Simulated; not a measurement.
# How phonons limit the conductivity of Mo

Mo in the cubic space group Im3̄m, with a = 3.163 Å. Computed with PBE: phonons by linear response on 6 × 6 × 6 wavevectors and couplings interpolated to a 24 × 24 × 24 mesh, at the computed lattice constants.

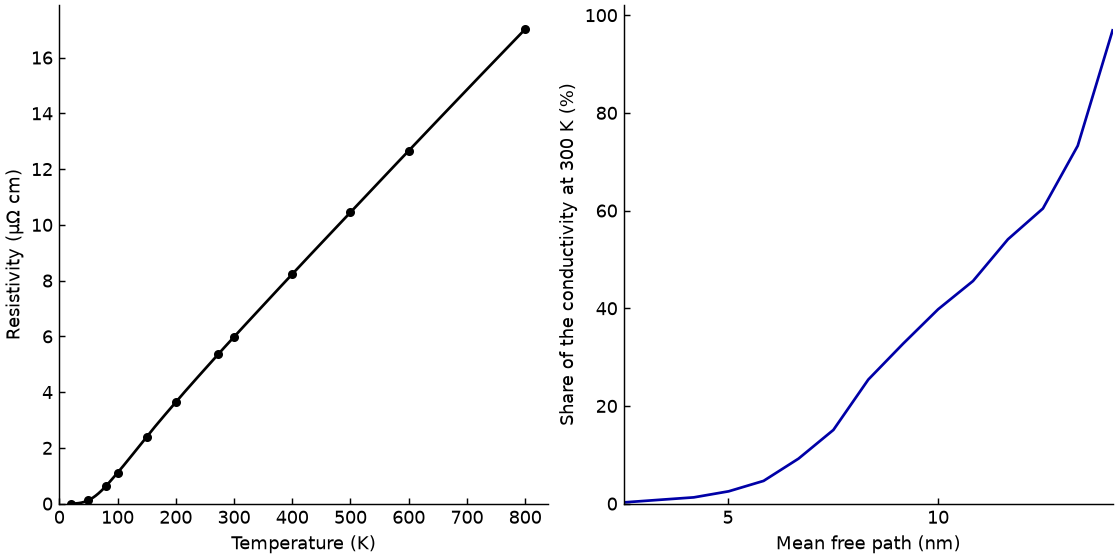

At 300 K scattering by phonons gives 5.98 μΩ cm. The measured resistivity of Mo is 5.52 μΩ cm, so the calculation is 8 % too high. Above room temperature the resistivity rises as T to the power 1.07, almost in proportion to T. At 300 K electrons with mean free paths under 12 nm carry half of the current; wires thinner than that conduct clearly worse than the bulk. Between the two finest meshes of electron states the value at 300 K still changes by 3 %. Impurities, defects and surfaces, which add to the resistivity of a real sample, are left out.

Cost of the run (DFPT phonons and electron-phonon coupling, PBE, Mo, 1 atom, k-mesh 18×18×18, cutoff 420 eV, q-mesh 6×6×6, dense mesh 24×24×24): 16 min of wall time on 4 threads of Arm Neoverse V1, shared host.
